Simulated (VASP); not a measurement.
# Ba2H3NO6: molecular dynamics

Aim: follow Ba2H3NO6 in time and read averages from the run. The start is a cell from a database of measured crystal structures.

Method: PBE with D3(BJ); plane waves and PAW (Ba_sv, O, N, H), in VASP 6.6.1.

### 1. The structure

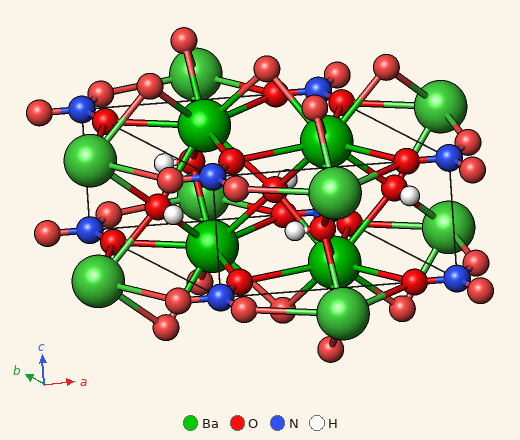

Start, viewed from a free direction; barium green, oxygen red, nitrogen blue, hydrogen white. Some periodic images of atoms are drawn too.

### 2. Relax the host

First cell and atoms are relaxed at a raised cutoff, so that later runs start from this functional's own cell.

Contents of INCAR:

```
SYSTEM = Ba2H3NO6
PREC = Normal
ENCUT = 520
EDIFF = 1E-05
NELM = 120
ISMEAR = 0
SIGMA = 0.1
LREAL = Auto
ALGO = Fast
GGA = PE
IVDW = 12
NBANDS = 44
LORBIT = 11
LWAVE = .FALSE.
LCHARG = .FALSE.
KPAR = 4
LASPH = .TRUE.
IBRION = 2
NSW = 40
ISIF = 3
EDIFFG = -0.03
POTIM = 0.4
```

Contents of POSCAR:

```
Ba2H3NO6
1.0
    6.9069000000      0.0000000000      0.0000000000
   -3.4534500000      5.9815508614      0.0000000000
    0.0000000000      0.0000000000      3.8028000000
Ba O N H
2 6 1 3
Direct
    0.6666666667      0.3333333333      0.0000000000
    0.3333333333      0.6666666667      0.0000000000
    0.0000000000      0.4486000000      0.5000000000
    0.5514000000      0.5514000000      0.5000000000
    0.4486000000      0.0000000000      0.5000000000
    0.8204000000      0.0000000000      0.0000000000
    0.0000000000      0.8204000000      0.0000000000
    0.1796000000      0.1796000000      0.0000000000
    0.0000000000      0.0000000000      0.0000000000
    0.0000000000      0.3310000000      0.5000000000
    0.6690000000      0.6690000000      0.5000000000
    0.3310000000      0.0000000000      0.5000000000
```

Contents of KPOINTS:

```
Automatic mesh
0
Gamma
3 3 4
0 0 0
```

The projector-augmented-wave data sets are Ba_sv, O, N and H (PBE family, release 64).

Command:

```sh
mpirun -np 4 vasp_std
```

Log:

```text
[banner, memory and clock lines left out]
running    4 mpi-ranks, on    1 nodes
 distrk:  each k-point on    1 cores,    4 groups
 distr:  one band on    1 cores,    1 groups

 POSCAR found type information on POSCAR BaO N H
 POSCAR found :  4 types and      12 ions
 LDA part: xc-table for (Slater+PW92), standard interpolation
 POSCAR, INCAR and KPOINTS ok, starting setup
 FFT: planning ... GRIDC
 FFT: planning ... GRID_SOFT
 FFT: planning ... GRID
 WAVECAR not read
 entering main loop
       N       E                     dE             d eps       ncg     rms          rms(c)
DAV:   1     0.429169896963E+03    0.42917E+03   -0.32701E+04   792   0.135E+03
DAV:   2    -0.454447577098E+02   -0.47461E+03   -0.45369E+03  1012   0.305E+02
DAV:   3    -0.782950872182E+02   -0.32850E+02   -0.32606E+02  1004   0.853E+01
DAV:   4    -0.792398137478E+02   -0.94473E+00   -0.94314E+00  1248   0.121E+01
DAV:   5    -0.792504847188E+02   -0.10671E-01   -0.10669E-01   964   0.128E+00    0.211E+01
RMM:   6    -0.676663327342E+02    0.11584E+02   -0.39457E+01   792   0.244E+01    0.786E+00
RMM:   7    -0.676385849790E+02    0.27748E-01   -0.40641E+00   816   0.787E+00    0.537E+00
RMM:   8    -0.674400658197E+02    0.19852E+00   -0.88723E-01   813   0.487E+00    0.110E+00
RMM:   9    -0.674314873109E+02    0.85785E-02   -0.27113E-01   859   0.180E+00    0.524E-01
RMM:  10    -0.674358808365E+02   -0.43935E-02   -0.56104E-02   873   0.916E-01    0.169E-01
RMM:  11    -0.674372112945E+02   -0.13305E-02   -0.16844E-02   906   0.450E-01    0.892E-02
RMM:  12    -0.674376139997E+02   -0.40271E-03   -0.46721E-03   984   0.199E-01    0.435E-02
RMM:  13    -0.674377739058E+02   -0.15991E-03   -0.15284E-03   958   0.102E-01    0.197E-02
RMM:  14    -0.674378259544E+02   -0.52049E-04   -0.59206E-04   841   0.580E-02    0.878E-03
RMM:  15    -0.674378538423E+02   -0.27888E-04   -0.26584E-04   662   0.333E-02    0.457E-03
RMM:  16    -0.674378654702E+02   -0.11628E-04   -0.10536E-04   636   0.224E-02    0.336E-03
RMM:  17    -0.674378702446E+02   -0.47744E-05   -0.50319E-05   554   0.136E-02
   1 F= -.68810824E+02 E0= -.68810824E+02  d E =-.688108E+02
 curvature:   0.00 expect dE= 0.000E+00 dE for cont linesearch  0.000E+00
 trial: gam= 0.00000 g(F)=  0.515E+02 g(S)=  0.329E+01 ort = 0.000E+00 (trialstep = 0.100E+01)
 search vector abs. value=  0.548E+02
 bond charge predicted
       N       E                     dE             d eps       ncg     rms          rms(c)
DAV:   1    -0.265103308713E+02    0.40928E+02   -0.37674E+03   860   0.251E+02    0.273E+01
RMM:   2    -0.527812349901E+02   -0.26271E+02   -0.39637E+02   874   0.775E+01    0.137E+01
RMM:   3    -0.565829696784E+02   -0.38017E+01   -0.66492E+01   888   0.293E+01    0.133E+01
RMM:   4    -0.559918504086E+02    0.59112E+00   -0.17307E+01   966   0.109E+01    0.988E+00
RMM:   5    -0.630720002389E+02   -0.70801E+01   -0.22243E+01   918   0.133E+01    0.255E+01
RMM:   6    -0.591030528428E+02    0.39689E+01   -0.22514E+00   925   0.475E+00    0.189E+01
RMM:   7    -0.574980505405E+02    0.16050E+01   -0.96593E-01   976   0.233E+00    0.144E+01
RMM:   8    -0.570196219681E+02    0.47843E+00   -0.41614E-01   941   0.182E+00    0.135E+01
RMM:   9    -0.562092518251E+02    0.81037E+00   -0.11049E+01  1075   0.882E+00    0.804E+00
RMM:  10    -0.557398147273E+02    0.46944E+00   -0.54632E-01   872   0.231E+00    0.620E+00
RMM:  11    -0.552399153092E+02    0.49990E+00   -0.92089E-01   920   0.310E+00    0.121E+00
RMM:  12    -0.552835207604E+02   -0.43605E-01   -0.70601E-02   844   0.931E-01    0.183E+00
RMM:  13    -0.552463813408E+02    0.37139E-01   -0.95067E-02   848   0.920E-01    0.808E-01
RMM:  14    -0.552405787989E+02    0.58025E-02   -0.10732E-02   876   0.358E-01    0.615E-01
RMM:  15    -0.552329491596E+02    0.76296E-02   -0.75426E-03   847   0.259E-01    0.356E-01
RMM:  16    -0.552296823390E+02    0.32668E-02   -0.55673E-03   854   0.222E-01    0.167E-01
RMM:  17    -0.552293672056E+02    0.31513E-03   -0.13470E-03   875   0.107E-01    0.107E-01
RMM:  18    -0.552291496755E+02    0.21753E-03   -0.54719E-04   825   0.649E-02    0.585E-02
RMM:  19    -0.552290745754E+02    0.75100E-04   -0.44788E-04   808   0.574E-02    0.258E-02
RMM:  20    -0.552290772878E+02   -0.27125E-05   -0.11625E-04   741   0.297E-02    0.622E-03
RMM:  21    -0.552290837662E+02   -0.64783E-05   -0.38320E-05   572   0.146E-02
   2 F= -.56563604E+02 E0= -.56557729E+02  d E =0.122472E+02
[... from here on, the cycles between the ionic steps are left out ...]
   3 F= -.59527637E+02 E0= -.59527636E+02  d E =0.928319E+01
   4 F= -.62875073E+02 E0= -.62875073E+02  d E =0.593575E+01
   5 F= -.69075937E+02 E0= -.69075937E+02  d E =-.265113E+00
   6 F= -.71534402E+02 E0= -.71534402E+02  d E =-.272358E+01
   7 F= -.71774769E+02 E0= -.71774769E+02  d E =-.296394E+01
   8 F= -.71818850E+02 E0= -.71818850E+02  d E =-.300803E+01
   9 F= -.71821788E+02 E0= -.71821788E+02  d E =-.301096E+01
  10 F= -.71821581E+02 E0= -.71821581E+02  d E =-.301076E+01
  11 F= -.71817646E+02 E0= -.71817646E+02  d E =0.393567E-02
  12 F= -.71833511E+02 E0= -.71833511E+02  d E =-.119294E-01
  13 F= -.71838428E+02 E0= -.71838428E+02  d E =-.491721E-02
  14 F= -.71842511E+02 E0= -.71842511E+02  d E =-.899972E-02
  15 F= -.71843725E+02 E0= -.71843725E+02  d E =-.121402E-02
  16 F= -.71844008E+02 E0= -.71844008E+02  d E =-.149718E-02
  17 F= -.71844934E+02 E0= -.71844934E+02  d E =-.926054E-03
  18 F= -.71847084E+02 E0= -.71847084E+02  d E =-.307646E-02
  19 F= -.71849182E+02 E0= -.71849182E+02  d E =-.517440E-02
  20 F= -.71849512E+02 E0= -.71849512E+02  d E =-.329432E-03
  21 F= -.71850458E+02 E0= -.71850458E+02  d E =-.127597E-02
  22 F= -.71852222E+02 E0= -.71852222E+02  d E =-.304031E-02
  23 F= -.71855331E+02 E0= -.71855331E+02  d E =-.614929E-02
  24 F= -.71858740E+02 E0= -.71858740E+02  d E =-.955740E-02
  25 F= -.71856598E+02 E0= -.71856598E+02  d E =-.741633E-02
  26 F= -.71859550E+02 E0= -.71859550E+02  d E =-.103680E-01
  27 F= -.71859525E+02 E0= -.71859525E+02  d E =-.103433E-01
  28 F= -.71859556E+02 E0= -.71859556E+02  d E =-.103742E-01
  29 F= -.71860018E+02 E0= -.71860018E+02  d E =-.461595E-03
  30 F= -.71860055E+02 E0= -.71860055E+02  d E =-.498544E-03
  31 F= -.71859939E+02 E0= -.71859939E+02  d E =-.382430E-03
  32 F= -.71860047E+02 E0= -.71860047E+02  d E =-.490963E-03
  33 F= -.71860058E+02 E0= -.71860058E+02  d E =-.501430E-03
  34 F= -.71860059E+02 E0= -.71860059E+02  d E =-.502517E-03
 curvature:  -0.79 expect dE=-0.488E-03 dE for cont linesearch -0.485E-07
 trial: gam= 0.07121 g(F)=  0.557E-03 g(S)=  0.650E-04 ort =-0.572E-04 (trialstep = 0.262E+00)
 search vector abs. value=  0.883E-03
 bond charge predicted
       N       E                     dE             d eps       ncg     rms          rms(c)
DAV:   1    -0.705214616332E+02   -0.26050E-03   -0.10453E-02   824   0.498E-01    0.359E-02
RMM:   2    -0.705214740112E+02   -0.12378E-04   -0.29315E-04   744   0.778E-02    0.163E-02
RMM:   3    -0.705214742602E+02   -0.24897E-06   -0.25045E-05   523   0.253E-02
  35 F= -.71860153E+02 E0= -.71860153E+02  d E =-.942142E-04
 trial-energy change:   -0.000094  1 .order   -0.000093   -0.000162   -0.000024
 step:   0.3073(harm=  0.3073)  dis= 0.00074  next Energy=   -71.860154 (dE=-0.950E-04)
 reached required accuracy - stopping structural energy minimisation
```

Wall time 2.3 min (4 MPI ranks of Intel Xeon 6975P-C (Granite Rapids), shared host); peak memory 0.97 GiB; 8.1 min of CPU time.

Lines that name or quote the potential files are left out of all logs, and their timing lines are given in words.

From OUTCAR (step 2):

```text
ion  position               nearest neighbor table
   1  0.667  0.333  0.000-   3 2.78   3 2.78   5 2.78   5 2.78   4 2.78   4 2.78   6 2.98   7 2.98
                             8 2.98   2 3.99   2 3.99   2 3.99
   2  0.333  0.667  0.000-   5 2.78   5 2.78   3 2.78   3 2.78   4 2.78   4 2.78   7 2.98   6 2.98
                             8 2.98   1 3.99   1 3.99   1 3.99
   3  0.000  0.449  0.500-  10 0.81   1 2.78   1 2.78   2 2.78   2 2.78
   4  0.551  0.551  0.500-  11 0.81   2 2.78   2 2.78   1 2.78   1 2.78
   5  0.449  0.000  0.500-  12 0.81   2 2.78   2 2.78   1 2.78   1 2.78
   6  0.820  0.000  0.000-   9 1.24   1 2.98   2 2.98
   7  0.000  0.820  0.000-   9 1.24   2 2.98   1 2.98
   8  0.180  0.180  0.000-   9 1.24   1 2.98   2 2.98
   9  0.000  0.000  0.000-   6 1.24   7 1.24   8 1.24
  10  0.000  0.331  0.500-   3 0.81
  11  0.669  0.669  0.500-   4 0.81
  12  0.331  0.000  0.500-   5 0.81

  LATTYP: Found a hexagonal cell.
 ALAT       =     6.9069000000
 C/A-ratio  =     0.5505798549

 Subroutine GETGRP returns: Found 12 space group operations
 (whereof 12 operations were pure point group operations)

The static configuration has the point symmetry D_3h.

 Found      9 irreducible k-points:

   k-points           NKPTS =      9   k-points in BZ     NKDIM =      9   number of bands    NBANDS=     44

   dimension x,y,z NGX =    40 NGY =   40 NGZ =   24
   dimension x,y,z NGXF=    80 NGYF=   80 NGZF=   48

   ENCUT  =  520.0 eV  38.22 Ry    6.18 a.u.  12.84 12.84  7.07*2*pi/ulx,y,z

   NELECT =      64.0000    total number of electrons

 k-points in reciprocal lattice and weights: Automatic mesh
   0.00000000  0.00000000  0.00000000       0.028
   0.33333333  0.00000000  0.00000000       0.167
   0.33333333  0.33333333  0.00000000       0.056
   0.00000000  0.00000000  0.25000000       0.056
   0.33333333  0.00000000  0.25000000       0.333
   0.33333333  0.33333333  0.25000000       0.111
   0.00000000  0.00000000  0.50000000       0.028
   0.33333333  0.00000000  0.50000000       0.167
   0.33333333  0.33333333  0.50000000       0.056

 Edisp (eV)   -1.33886

 average (electrostatic) potential at core
       1 -36.7279       2 -36.7279       3 -72.8094       4 -72.8094       5 -72.8094
       6 -75.5031       7 -75.5031       8 -75.5031       9 -74.2885      10 -37.5674
      11 -37.5673      12 -37.5674

 E-fermi :   0.5796

 k-point     1 :       0.0000    0.0000    0.0000
  band No.  band energies     occupation
    ...
     28      -0.7350      2.00000
     29      -0.6555      2.00000
     30      -0.0987      2.00000
     31      -0.0987      2.00000
     32       0.0288      2.00000
     33       3.2195      0.00000
     34       4.5855      0.00000
     35       5.0381      0.00000
     36       6.7932      0.00000
     37       6.7932      0.00000
    ...

 k-point     2 :       0.3333    0.0000    0.0000
  band No.  band energies     occupation
    ...
     28      -0.6930      2.00000
     29      -0.5693      2.00000
     30      -0.4306      2.00000
     31      -0.1189      2.00000
     32      -0.0700      2.00000
     33       3.1707      0.00000
     34       5.2345      0.00000
     35       5.4981      0.00000
     36       6.3403      0.00000
     37       6.4375      0.00000
    ...

 k-point     3 :       0.3333    0.3333    0.0000
  band No.  band energies     occupation
    ...
     28      -0.7393      2.00000
     29      -0.6950      2.00000
     30      -0.3194      2.00000
     31      -0.3194      2.00000
     32      -0.0493      2.00000
     33       3.1484      0.00000
     34       5.5773      0.00000
     35       5.9198      0.00000
     36       5.9198      0.00000
     37       6.2162      0.00000
    ...

 Edisp (eV)   -1.33868

  Total      -0.02071    -0.02071     0.06794     0.00000     0.00000     0.00000
  in kB      -0.20576    -0.20576     0.67492     0.00000     0.00000     0.00000
  external pressure =        0.09 kB  Pullay stress =        0.00 kB

  energy-cutoff  :      520.00
  volume of cell :      161.29
      direct lattice vectors                 reciprocal lattice vectors
     6.986129979  0.000000000  0.000000000     0.143140766  0.082642360  0.000000000
    -3.493064989  6.050166036  0.000000000     0.000000000  0.165284720  0.000000000
     0.000000000 -0.000000000  3.815876484     0.000000000 -0.000000000  0.262062990

 POSITION                                       TOTAL-FORCE (eV/Angst)
 -----------------------------------------------------------------------------------
      3.49306      2.01672      0.00000         0.000000      0.000000     -0.000000
     -0.00000      4.03344      0.00000         0.000000      0.000000     -0.000000
     -1.56263      2.70655      1.90794        -0.003092      0.005355     -0.000000
      1.93044      3.34361      1.90794        -0.003092     -0.005355     -0.000000
      3.12526      0.00000      1.90794         0.006184      0.000000     -0.000000
      5.71806      0.00000      0.00000        -0.012048      0.000000     -0.000000
     -2.85903      4.95199      0.00000         0.006024     -0.010434     -0.000000
      0.63403      1.09818      0.00000         0.006024      0.010434      0.000000
      0.00000      0.00000      0.00000         0.000000      0.000000     -0.000000
      5.91134      1.86159      1.90794         0.001549     -0.002684     -0.000000
      2.41828      4.18858      1.90794         0.001549      0.002684      0.000000
      2.14958      0.00000      1.90794        -0.003099      0.000000      0.000000
 -----------------------------------------------------------------------------------
    total drift:                                0.000113      0.000196      0.000009

  FREE ENERGIE OF THE ION-ELECTRON SYSTEM (eV)
  ---------------------------------------------------
  free  energy   TOTEN  =       -71.8601530502 eV

  energy  without entropy=      -71.8601530502  energy(sigma->0) =      -71.86015305

 reached required accuracy - stopping structural energy minimisation

 total charge
# of ion       s       p       d       tot
------------------------------------------
    1        2.003   5.639   0.254   7.896
    2        2.003   5.639   0.254   7.896
    3        1.560   3.527   0.000   5.087
    4        1.560   3.527   0.000   5.087
    5        1.560   3.527   0.000   5.087
    6        1.587   3.489   0.000   5.076
    7        1.587   3.489   0.000   5.076
    8        1.587   3.489   0.000   5.076
    9        1.212   2.595   0.000   3.807
   10        0.629   0.122   0.000   0.750
   11        0.629   0.122   0.000   0.750
   12        0.629   0.122   0.000   0.750
--------------------------------------------------
tot         16.547  35.285   0.509  52.341

[... 3 further parts left out ...]
```

CONTCAR:

```
Ba2H3NO6
   1.00000000000000
     6.9861299789503066    0.0000000000000000    0.0000000000000000
    -3.4930649894751533    6.0501660359123122    0.0000000000000000
     0.0000000000000000   -0.0000000000000000    3.8158764842213908
  Ba              O               N               H
     2     6     1     3
Direct
     0.6666666667000030    0.3333333332999970    0.0000000000000000
     0.3333333332999970    0.6666666667000030    0.0000000000000000
     0.0000000000000007    0.4473519016500803    0.5000000000000000
     0.5526480983499203    0.5526480983499197    0.5000000000000000
     0.4473519016500792    0.0000000000000000    0.5000000000000000
     0.8184880612399872    0.0000000000000000    0.0000000000000000
     0.0000000000000000    0.8184880612399871    0.0000000000000000
     0.1815119387600130    0.1815119387600131    0.0000000000000000
     0.0000000000000000    0.0000000000000000    0.0000000000000000
     0.9999999999999992    0.3076924468495891    0.5000000000000000
     0.6923075531504103    0.6923075531504110    0.5000000000000000
     0.3076924468495905    0.0000000000000000    0.5000000000000000
```

The gap is read on the k-mesh alone, so it is an upper bound where the band edges lie off the mesh. Harder data sets than Ba_sv exist (the GW ones), and pressures, volumes and forces can shift noticeably with them. The run keeps the 12 symmetry operations of its start, so it cannot find a distortion of lower symmetry.

Relaxation path (22 of 35):

```
step  energy less that of the first step (eV)  largest force (eV/Å)  pressure (GPa)  volume (Å³)
   1                                   0.0000               14.9429           15.74       157.11
   3                                   9.2832                4.5095          -13.92       176.44
   4                                   5.9358                4.7123          -12.63       171.82
   6                                  -2.7236                2.6994           -2.02       160.72
   7                                  -2.9639                1.2586            3.09       158.91
   9                                  -3.0110                0.5353            1.48       159.40
  11                                  -3.0068                0.9251           -0.63       161.29
  12                                  -3.0227                0.1524            0.54       160.24
  14                                  -3.0317                0.2348           -0.28       162.74
  16                                  -3.0332                0.1047           -0.15       162.99
  17                                  -3.0341                0.1096           -0.16       162.97
  19                                  -3.0384                0.3012           -0.50       162.78
  20                                  -3.0387                0.2935           -0.54       162.76
  22                                  -3.0414                0.2322           -0.41       162.58
  24                                  -3.0479                0.0673           -0.19       161.83
  25                                  -3.0458                0.2500            0.12       160.84
  27                                  -3.0487                0.1212           -0.06       161.45
  29                                  -3.0492                0.0668            0.03       161.33
  30                                  -3.0492                0.0682            0.05       161.27
  32                                  -3.0492                0.0706            0.07       161.24
  33                                  -3.0492                0.0693            0.10       161.26
  35                                  -3.0493                0.0120            0.01       161.29
```

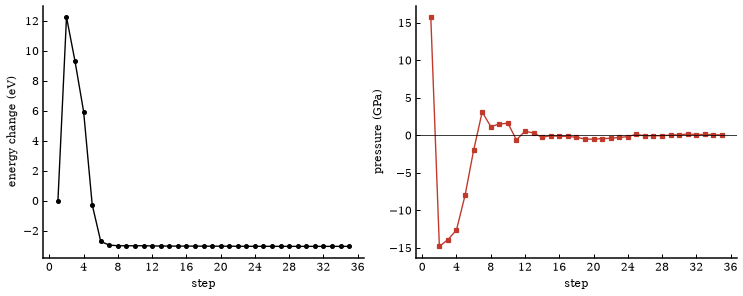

Energy and pressure along the relaxation.

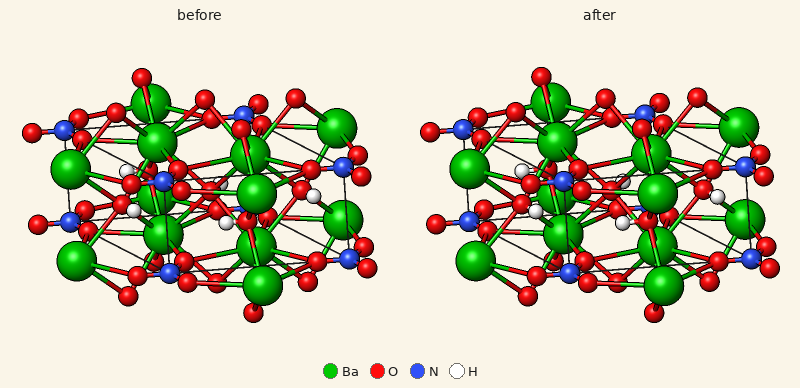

Before and after, at one scale.

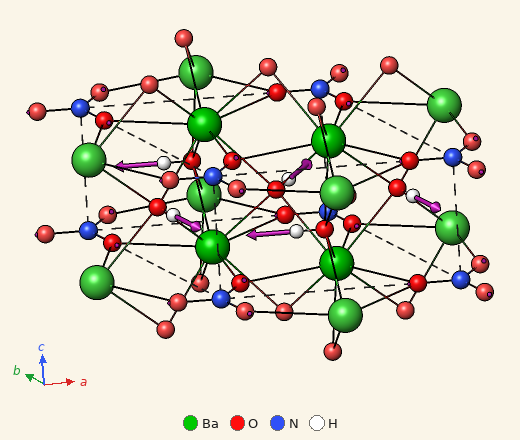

Displacements in the relaxation, exaggerated, measured against the changing cell; the longest in the cell stands for 0.16 Å. Some periodic images of atoms are drawn too.

```csv
"conventional cell, symmetrised",before,after,change
a (Å),6.907,6.986,+1.1 %
b (Å),6.907,6.986,+1.1 %
c (Å),3.803,3.816,+0.3 %
volume (Å³/atom),13.09,13.44,+2.7 %
```

The atoms that moved most (Å, as changes of fractional coordinates times the final cell):

| atom | dx | dy | dz | length |
| --- | --- | --- | --- | --- |
| H10 | 0.081 | -0.141 | 0.000 | 0.163 |
| H11 | 0.081 | 0.141 | 0.000 | 0.163 |
| H12 | -0.163 | 0.000 | 0.000 | 0.163 |
| O7 | 0.007 | -0.012 | 0.000 | 0.013 |
| O8 | 0.007 | 0.012 | 0.000 | 0.013 |
| O6 | -0.013 | 0.000 | 0.000 | 0.013 |
| O3 | 0.004 | -0.008 | 0.000 | 0.009 |
| O4 | 0.004 | 0.008 | 0.000 | 0.009 |

Final coordinates:

```xyz
12
Lattice="6.9861 0.0000 0.0000 -3.4931 6.0502 0.0000 0.0000 0.0000 3.8159" Properties=species:S:1:pos:R:3 pbc="T T T"
Ba    3.4931    2.0167    0.0000
Ba    0.0000    4.0334    0.0000
O    -1.5626    2.7066    1.9079
O     1.9304    3.3436    1.9079
O     3.1253    0.0000    1.9079
O     5.7181    0.0000    0.0000
O    -2.8590    4.9520    0.0000
O     0.6340    1.0982    0.0000
N     0.0000    0.0000    0.0000
H    -1.0748    1.8616    1.9079
H     2.4183    4.1886    1.9079
H     2.1496    0.0000    1.9079
```

A gap read on the k-mesh alone can miss the band edges.

This step gave:

| Item | Value |
| --- | --- |
| electronic cycles | 221 |
| electrons | 64 |
| free energy (TOTEN) | -71.8602 eV |
| Fermi energy | 0.5796 eV |
| metallic | no |
| gap on the k-mesh | 2.713 eV |
| least direct gap on the k-mesh | 2.713 eV |

The run ended after 35 ionic steps, 3.049 eV below its first step, once forces and stress met EDIFFG = -0.03.

(Part 1 of 3 ends here.)

[Lines on the potential files, build, host, timing and source positions are cut from VASP's logs without a mark.]

[Logs are printed without paths, hosts, clocks, repeated set-up lines and the standing remarks that a program may print on its own settings, such as how far it seeks lower states.]

[Hosts, paths, dates, database ids (printed as entryN), source tags and the programs' standing remarks are cut or masked in the printed files.]

[Runs that stopped without an error message from VASP are left out.]
